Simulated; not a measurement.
## Ga2Se3 (Cc): converging the G0W0 gap

How do accuracy and time trade against each other in G0W0 on Ga2Se3 (Cc)?

Calculated with an electronic-structure code; G0W0 on LDA, plane waves, PAW.

**1. The structure**

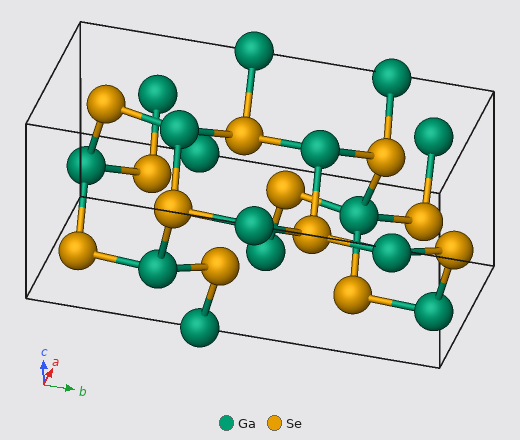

The starting structure, seen from a free direction (gallium teal, selenium orange). This picture shows the conventional cell, with its axes. Bonds to atoms that aren't drawn are left out. Some periodic images of atoms are drawn too.

Structure file:

```cif
data_structure
_symmetry_space_group_name_H-M 'Cc'
_symmetry_Int_Tables_number 9
_cell_length_a 6.6600
_cell_length_b 11.6500
_cell_length_c 6.6600
_cell_angle_alpha 90.000
_cell_angle_beta 108.120
_cell_angle_gamma 90.000
_cell_volume 491.12
loop_
_atom_site_label
_atom_site_type_symbol
_atom_site_symmetry_multiplicity
_atom_site_Wyckoff_symbol
_atom_site_fract_x
_atom_site_fract_y
_atom_site_fract_z
_atom_site_occupancy
Ga1 Ga 4 a 0.96990 0.75680 0.99670 1
Ga2 Ga 4 a 0.50000 0.92020 0.00000 1
Se1 Se 4 a 0.35890 0.74280 0.10730 1
Se2 Se 4 a 0.83220 0.58180 0.11160 1
Se3 Se 4 a 0.86880 0.92070 0.13680 1
```

The cell and positions come from the Crystallography Open Database and are kept as given unless a step says otherwise.

**2. 732 empty bands, screening to 120 eV**

Now the one-shot GW correction: screening in the RPA, then the self-energy of the levels asked for. This step takes hard PAW files.

File input.yaml:

```yaml
crystal:
  lattice:
    - [3.33, -5.825, 0.0]
    - [3.33, 5.825, 0.0]
    - [-2.0713146338, 0.0, 6.3297121331]
  atoms:
    - { symbol: Ga, position: [0.2131, 0.7267, 0.9967] }
    - { symbol: Ga, position: [0.7267, 0.2131, 0.4967] }
    - { symbol: Ga, position: [0.5798, 0.4202, 0.0] }
    - { symbol: Ga, position: [0.4202, 0.5798, 0.5] }
    - { symbol: Se, position: [0.6161, 0.1017, 0.1073] }
    - { symbol: Se, position: [0.1017, 0.6161, 0.6073] }
    - { symbol: Se, position: [0.2504, 0.414, 0.1116] }
    - { symbol: Se, position: [0.414, 0.2504, 0.6116] }
    - { symbol: Se, position: [0.9481, 0.7895, 0.1368] }
    - { symbol: Se, position: [0.7895, 0.9481, 0.6368] }
kpoints:
  mp_grid: { grid: [4, 4, 4] }
hamiltonian:
  xc: lda
  pseudopotentials: { kind: paw, source: dft }
scf:
  occupations: { method: fixed }
gw:
  n_empty_bands: 732
  ecut_chi: 120.0
  qp_bands: [v3, c3]
  qp_kpoints: band_edges
  screening: { model: contour_deformation }
```

The run is started by

```bash
> dft run input.yaml --threads 16 --pin off --max-ram 82944MiB --backend cuda --events-out ev --progress --plain --runs-dir out --devices 1 --max-vram 78GiB
```

Numbers of over 12 decimals in the logs are rounded to 6 here.

What it wrote:

```text
GPUs: using 1 of 1 available (devices: 1).
Engine: dft, aarch64-unknown-linux-gnu
Pseudopotentials: kind: paw
Pseudopotential: Ga, paw, valence charge 21, recommended cutoff 1020 eV (normal), Ga.paw
Pseudopotential: Se, paw, valence charge 16, recommended cutoff 580 eV (normal), Se.paw
Functional definition: SPW92
  exchange = slater_x
  correlation = pw_c
concurrent solve slots: 12 of 16 are kept, ahead of what memory takes: no pass of the eigensolver takes more rounds on 12
[...]
Crystal: 10 atoms, lattice volume = 245.558 Å³
Basis set: ecut = 1020 eV, 18225 PW (Γ)
Bands: 108, of which v1, the nominal top of the filled ones, is band 90 counted from 1 (89 counted from 0)
Symmetry: 2 space group operations
Space group: Cc (ITA 9), of the structure as read, at distance tolerance 6.3e-5 Å
k-points: 24 of 64 (time reversal used)
Non-local potential: Ga, projectors of the file, l = 0: 3, l = 1: 3, l = 2: 3, l = 3: 2
Non-local potential: Se, projectors of the file, l = 0: 2, l = 1: 2, l = 2: 3, l = 3: 1
PAW form: soft (Blöchl's): semilocal exchange-correlation on the pseudo side does not see the compensation charge
PAW frozen core: Ga, regenerated for the run's functional, and the local potential with it (the file was generated under x = pbe(κ = 0.804, μ = 0.219515), c = pbe(β = 0.066725))
PAW frozen core: Se, regenerated for the run's functional, and the local potential with it (the file was generated under x = pbe(κ = 0.804, μ = 0.219515), c = pbe(β = 0.066725))
PAW one-centre angular grid: Ga, 590 points (default); XC on 64 Gauss nodes
PAW one-centre angular grid: Se, 590 points (default); XC on 64 Gauss nodes
Initial density: superposition of atomic densities (chi_scale 0.1, normalization cell, long waves kept (reshape's long-wave potential 0.08 eV rms))
Initial wavefunctions: pseudopotential atomic-orbital guess
[...]
Functional: x = slater, c = lda
SCF iter   1: F=—  HF=-65662.596665 eV  |F-HF|=—  |Δ(HF+E_count)|=         —  Δρ=9.20e-2  dr2=1.70e1  ethr=3.10e-3  ⟨swp⟩=5.0  Hψ=8071  notcnv=0  defer=344
preconditioner: auto → Resta (q_TF=auto, 2.591 Å⁻¹)  ε∞=2.8  [insulator: Δε(μ)=0.683 eV  Ē_g=16.385 eV  n_scr=76 (ndim 8)  ℏωp=22.2 eV  f_vac=0.056  ε∞_Penn≈2.8]
SCF iter   2: F=—  HF=-65657.580832 eV  |F-HF|=—  |Δ(HF+E_count)|=    5.02e0  Δρ=3.38e-2  dr2=1.03e0  ethr=3.10e-3  ⟨swp⟩=3.0  Hψ=5395  notcnv=0  defer=316
SCF iter   3: F=—  HF=-65657.199289 eV  |F-HF|=—  |Δ(HF+E_count)|=   3.82e-1  Δρ=1.14e-2  dr2=2.96e-1  ethr=5.70e-4  ⟨swp⟩=2.0  Hψ=4821  notcnv=0  defer=380
SCF iter   4: F=—  HF=-65657.101346 eV  |F-HF|=—  |Δ(HF+E_count)|=   9.79e-2  Δρ=5.15e-3  dr2=5.35e-2  ethr=1.64e-4  ⟨swp⟩=2.8  Hψ=2670  notcnv=0  defer=384
SCF iter   5: F=—  HF=-65657.085485 eV  |F-HF|=—  |Δ(HF+E_count)|=   1.59e-2  Δρ=9.28e-4  dr2=1.97e-3  ethr=2.97e-5  ⟨swp⟩=4.0  Hψ=3430  notcnv=0  defer=384
SCF iter   6: F=—  HF=-65657.085151 eV  |F-HF|=—  |Δ(HF+E_count)|=   3.34e-4  Δρ=2.42e-4  dr2=1.54e-4  ethr=1.09e-6  ⟨swp⟩=2.0  Hψ=4055  notcnv=0  defer=384
[...]
SCF iter   8: F=—  HF=-65657.085200 eV  |F-HF|=—  |Δ(HF+E_count)|=   2.03e-6  Δρ=4.75e-5  dr2=2.02e-6  ethr=9.57e-9  ⟨swp⟩=2.0  Hψ=4606  notcnv=0  defer=339
SCF iter   9: F=—  HF=-65657.085200 eV  |F-HF|=—  |Δ(HF+E_count)|=   2.27e-7  Δρ=1.53e-5  dr2=2.35e-7  ethr=1.12e-9  ⟨swp⟩=2.0  Hψ=4395  notcnv=0  defer=341
SCF iter  10: F=-65657.085200 eV  HF=-65657.085200 eV  |F-HF|=1.26e-8  |Δ(HF+E_count)|=   5.94e-9  Δρ=4.90e-6  dr2=2.94e-8  ethr=5.56e-11  ⟨swp⟩=12.1  Hψ=12834  notcnv=0
SCF 1 converged in 10 iterations: F = -65657.085200 eV  dr2 = 2.94e-8
  greatest PAW one-centre occupation: 0.997 electrons in one spin orbital (limit 2), on the Se atom at site 9 (counted from 0), in its partial waves of l = 2
concurrent solve slots: 12 of 16 are kept, ahead of what memory takes: no pass of the eigensolver takes more rounds on 12
[...]
NSCF: frozen V_eff on 24 k-points
[...]
SCF converged after 10 iterations
[...]
7    91     10.0838   -10.0033    -3.8824   -14.4635  0.7701    10.6700    10.6615  root
     7    92     10.2369   -10.4571    -3.9784   -15.0581  0.7659    10.8701    10.8594  root
     7    93     10.3405    -9.6259    -4.0048   -14.2165  0.7689    10.9356    10.9263  root
     8    88      6.3266   -17.4213     1.9248   -15.0123  0.7391     5.8350     5.8424  root
     8    89      6.9156   -17.1248     2.0038   -14.6269  0.7305     6.4127     6.4216  root
     8    90      7.4329   -17.4954     1.7570   -15.2669  0.7411     6.9550     6.9615  root
     8    91      9.8050    -9.5375    -3.7721   -13.8519  0.7748    10.3542    10.3473  root
     8    92      9.8965   -10.0015    -3.8422   -14.4288  0.7717    10.4901    10.4815  root
     8    93     10.2415   -10.5628    -3.9936   -15.1799  0.7653    10.8758    10.8651  root
     9    88      6.5335   -17.6988     1.8302   -15.3930  0.7433     6.0515     6.0579  root
     9    89      6.9368   -16.9866     1.9837   -14.5145  0.7299     6.4396     6.4485  root
     9    90      7.2379   -17.3280     1.9151   -14.9153  0.7360     6.7324     6.7404  root
     9    91      9.1944   -10.1512    -3.6078   -14.3363  0.7771     9.7789     9.7716  root
     9    92      9.5862    -9.6516    -3.7267   -13.9324  0.7753    10.1472    10.1402  root
     9    93      9.8953    -7.0380    -3.7695   -11.1724  0.7876    10.2630    10.2603  root
    10    88      6.2357   -17.4374     1.9521   -15.0021  0.7369     5.7448     5.7525  root
    10    89      7.2133   -17.6383     1.7942   -15.3691  0.7415     6.7317     6.7383  root
    10    90      7.5380   -17.5171     1.8457   -15.1767  0.7392     7.0361     7.0435  root
    10    91      9.6947   -10.4626    -3.7965   -14.8806  0.7726    10.3256    10.3163  root
    10    92     10.2713    -9.5607    -3.9519   -14.0763  0.7700    10.8432    10.8350  root
    10    93     10.4672    -9.9999    -4.0700   -14.6839  0.7654    11.0920    11.0812  root
    11    88      6.3167   -17.7221     1.7711   -15.4909  0.7439     5.8504     5.8566  root
    11    89      7.3374   -17.7310     1.8018   -15.4476  0.7418     6.8492     6.8558  root
    11    90      7.3879   -17.3062     1.8563   -14.9611  0.7377     6.8918     6.8992  root
[...]
19    92     10.2472   -10.7048    -3.9063   -15.2269  0.7645    10.8733    10.8630  root
    19    93     10.3602   -10.2626    -4.0712   -14.9553  0.7649    10.9928    10.9817  root
    21    88      6.5656   -17.8234     1.7338   -15.6410  0.7460     6.1115     6.1170  root
    21    89      7.0756   -17.5847     1.8163   -15.2945  0.7398     6.5949     6.6018  root
    21    90      7.5836   -17.6729     1.8036   -15.3790  0.7412     7.0864     7.0934  root
    21    91      9.3030   -10.4085    -3.6612   -14.6813  0.7766     9.9229     9.9145  root
    21    92      9.5648    -8.9911    -3.7860   -13.2906  0.7772    10.0844    10.0784  root
    21    93      9.8875    -7.3436    -3.7748   -11.5206  0.7857    10.2931    10.2897  root
```

Run time: 4.1 min. Hardware: 1 × NVIDIA GB200 (shared by 2 runs) with 16 threads of Arm Neoverse V2, shared host; peak memory 10 GiB.

The column dr2 measures how far the density is from self-consistency, as an energy; F and HF (Harris–Foulkes) agree once it is small.

Numbers from this step:

- bands summed: 822
- RPA ε∞ on this mesh (eigenvalues): 8.316, 8.538, 9.669
- plane waves in the screening matrix: 709
- q-points in the mesh: 64
- G0W0 gap on the mesh: 2.077 eV
- k of the valence top: 0, 0, 0
- k of the conduction bottom: 0, 0, 0
- starting gap on the mesh: 0.9904 eV
- Z at the valence top: 0.7453
- Z at the conduction bottom: 0.7797
- least direct G0W0 gap on the computed points: 2.077 eV

The gap on the mesh goes from 0.99 eV to 2.08 eV, a correction of +1.09 eV. Between the two edge states, bare exchange in place of the xc potential would open the gap by 6.18 eV, and correlation takes back 5.09 eV.

**3. 1460 empty bands, screening to 190 eV**

Bands and screening cutoff are moved together, since each hides the error of the other.

Edit input.yaml of step 2 so:

```diff
@@ -24,4 +24,4 @@
 gw:
-  n_empty_bands: 732
-  ecut_chi: 120.0
+  n_empty_bands: 1460
+  ecut_chi: 190.0
   qp_bands: [v3, c3]
```

What it wrote:

```text
GPUs: using 1 of 1 available (devices: 1).
[...]
Crystal: 10 atoms, lattice volume = 245.558 Å³
Basis set: ecut = 1020 eV, 18225 PW (Γ)
Bands: 108, of which v1, the nominal top of the filled ones, is band 90 counted from 1 (89 counted from 0)
[... 1 set-up line as in the run before ...]
[...]
k-points: 24 of 64 (time reversal used)
[...]
SCF iter   1: F=—  HF=-65662.596665 eV  |F-HF|=—  |Δ(HF+E_count)|=         —  Δρ=9.20e-2  dr2=1.70e1  ethr=3.10e-3  ⟨swp⟩=5.0  Hψ=8071  notcnv=0  defer=344
[...]
SCF iter   6: F=—  HF=-65657.085151 eV  |F-HF|=—  |Δ(HF+E_count)|=   3.34e-4  Δρ=2.42e-4  dr2=1.54e-4  ethr=1.09e-6  ⟨swp⟩=2.0  Hψ=4055  notcnv=0  defer=384
[...]
SCF iter   8: F=—  HF=-65657.085200 eV  |F-HF|=—  |Δ(HF+E_count)|=   2.03e-6  Δρ=4.75e-5  dr2=2.02e-6  ethr=9.57e-9  ⟨swp⟩=2.0  Hψ=4606  notcnv=0  defer=339
[...]
SCF iter  10: F=-65657.085200 eV  HF=-65657.085200 eV  |F-HF|=1.26e-8  |Δ(HF+E_count)|=   5.94e-9  Δρ=4.90e-6  dr2=2.94e-8  ethr=5.56e-11  ⟨swp⟩=12.1  Hψ=12834  notcnv=0
SCF 1 converged in 10 iterations: F = -65657.085200 eV  dr2 = 2.94e-8
[...]
NSCF: frozen V_eff on 24 k-points
[...]
SCF converged after 10 iterations
[...]
7    91     10.0838   -10.0033    -4.0214   -14.4635  0.7700    10.5270    10.5225  root
     7    92     10.2369   -10.4571    -4.1287   -15.0581  0.7658    10.7149    10.7092  root
     7    93     10.3405    -9.6259    -4.1379   -14.2165  0.7689    10.7984    10.7932  root
     8    88      6.3266   -17.4213     1.7874   -15.0123  0.7389     5.6914     5.7050  root
     8    89      6.9156   -17.1248     1.8726   -14.6269  0.7304     6.2745     6.2903  root
     8    90      7.4329   -17.4954     1.6130   -15.2669  0.7409     6.8051     6.8175  root
     8    91      9.8050    -9.5375    -3.8985   -13.8519  0.7748    10.2247    10.2209  root
     8    92      9.8965   -10.0015    -3.9811   -14.4288  0.7717    10.3474    10.3428  root
[...]
21    90      7.5836   -17.6729     1.6557   -15.3790  0.7410     6.9322     6.9455  root
    21    91      9.3030   -10.4085    -3.8079   -14.6813  0.7766     9.7723     9.7679  root
    21    92      9.5648    -8.9911    -3.8988   -13.2906  0.7773     9.9690     9.9656  root
    21    93      9.8875    -7.3436    -3.8520   -11.5206  0.7858    10.2146    10.2124  root
```

Wall time 18 min (1 × NVIDIA GB200 (shared by 2 runs) with 16 threads); peak memory 23 GiB.

This step gave:

| Quantity | Value |
| --- | --- |
| bands summed | 1550 |
| RPA ε∞ on this mesh (eigenvalues) | 8.322, 8.542, 9.674 |
| plane waves in the screening matrix | 1457 |
| q-points in the mesh | 64 |
| G0W0 gap on the mesh | 2.064 eV |
| k of the valence top | 0, 0, 0 |
| k of the conduction bottom | 0, 0, 0 |
| starting gap on the mesh | 0.9904 eV |
| Z at the valence top | 0.7451 |
| Z at the conduction bottom | 0.7797 |
| least direct G0W0 gap on the computed points | 2.064 eV |

Against the run with 4×4×4 mesh, 732 empty bands, screening to 120 eV, hard PAW files, the gap moves by −0.013 eV.

**4. Convergence and cost**

Times are wall times on 1 × NVIDIA GB200 (shared by 2 runs) with 16 threads of Arm Neoverse V2, shared host, good to a factor of about two.

```
 mesh     files            frequency  bands summed  cutoff (eV)  start (eV)  G0W0 (eV)     time  host memory (GiB)
4×4×4  hard PAW  contour deformation           822          120       0.990      2.077  4.1 min                 10
4×4×4  hard PAW  contour deformation          1550          190       0.990      2.064   18 min                 23
```

How the two edges are built up, in eV (the quasiparticle level is the starting level plus Σx plus Σc less Vxc):

```
       run               edge  start      Σx     Σc     Vxc     Z    QP
 822 bands        valence top   7.75  -17.86   1.66  -15.73  0.75  7.28
 822 bands  conduction bottom   8.74  -10.82  -3.43  -14.87  0.78  9.36
1550 bands        valence top   7.75  -17.86   1.51  -15.73  0.75  7.13
1550 bands  conduction bottom   8.74  -10.82  -3.60  -14.87  0.78  9.19
```

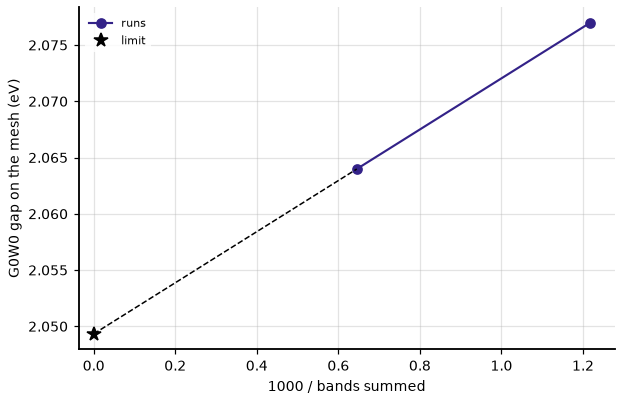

The gap against one over the number of bands; the dashed line carries the two highest rungs to the limit.

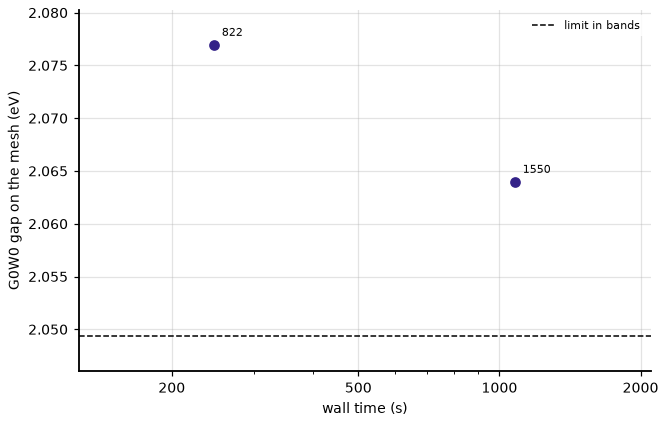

Result against wall time.

**5. What came out**

```yaml
822_bands_120_ev: 2.077 eV
1550_bands_190_ev: 2.064 eV
estimated_limit_in_bands_and_cutoff: 2.05 eV
mesh_and_start: 4×4×4, LDA
```

What this shows: A line in one over the bands through the two rungs gives 2.05 eV, −0.01 eV from the top rung; with two points alone it is an unchecked estimate. The rungs stand 0.03 eV (822 bands) and 0.01 eV (1550 bands) from it. From 822 to 1550 bands the gap moves by −0.01 eV while the time grows 4.4-fold. Σc changes by −0.15 eV at the valence top and −0.16 eV at the conduction bottom, so the levels themselves move more than the gap between them. Gaps are over the mesh's points; an edge off the mesh would be missed. The many-body steps are scalar-relativistic: spin-orbit coupling is not in them.

[Paths, hosts, dates, memory and timing lines, banners, echoed tables and standing remarks are left out of the program output.]

[Logs are printed without paths, hosts, clocks, repeated set-up lines and the standing remarks that a program may print on its own settings, such as how far it seeks lower states.]

[Runs of the session that timed out or met a known fault of the program may be left out.]

[Cells called generated may have been cut or substituted from an entry of the Crystallography Open Database or the Materials Project.]

[Hosts, paths, dates, database ids (printed as entryN), source tags and the programs' standing remarks are cut or masked in the printed files.]
